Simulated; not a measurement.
# Infrared spectrum of Se from first principles

Selenium (Se, space group P3₁21, No. 152), a = 4.037 Å and c = 5.122 Å. The modes were computed with PBEsol by linear response, at the computed lattice constants. Each line is drawn with a width of 8 cm⁻¹, chosen for the plot; the lines are those of transverse modes, and the longitudinal ones of polar modes lie higher.

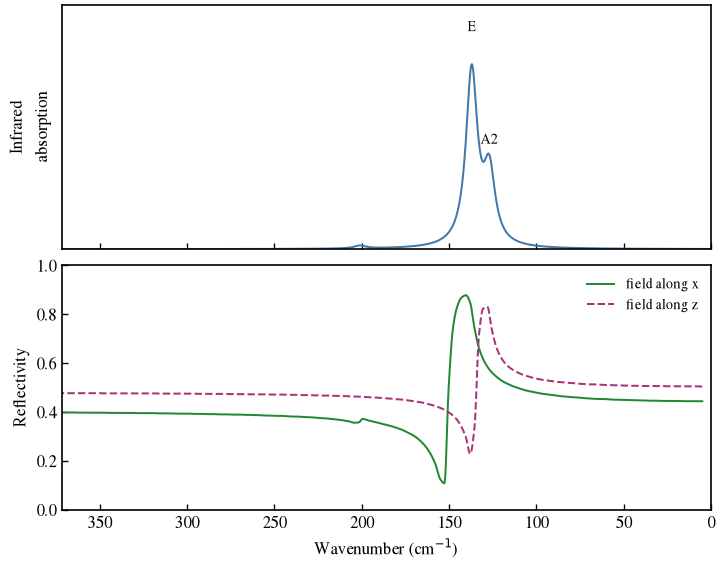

The primitive cell has three atoms, so there are 6 optical modes at the zone centre; they fall on four frequencies. The strongest infrared line is the E one at 137.0 cm⁻¹. With the field along x more than 80 % of the light is reflected from about 135 to 145 cm⁻¹: the reststrahlen band. The reflectivity treats each mode as an oscillator whose damping is assumed to be 2 % of its frequency.

| frequency (cm⁻¹) | modes | symmetry | infrared (strongest = 100) |
| --- | --- | --- | --- |
| 126.9 | 1 | A2 | 40 |
| 137.0 | 2 | E | 100 |
| 185.9 | 1 | A1 | 0 |
| 201.0 | 2 | E | 1.7 |

Its chains are held together partly by dispersion forces, which PBEsol leaves out, so the cell and its soft modes are uncertain.

Cost of the run (DFPT phonons, PBEsol, Se, 3 atoms, k-mesh 12×12×8, cutoff 420 eV): 8.3 min of wall time on 4 threads of AMD EPYC (Zen 3), shared host.
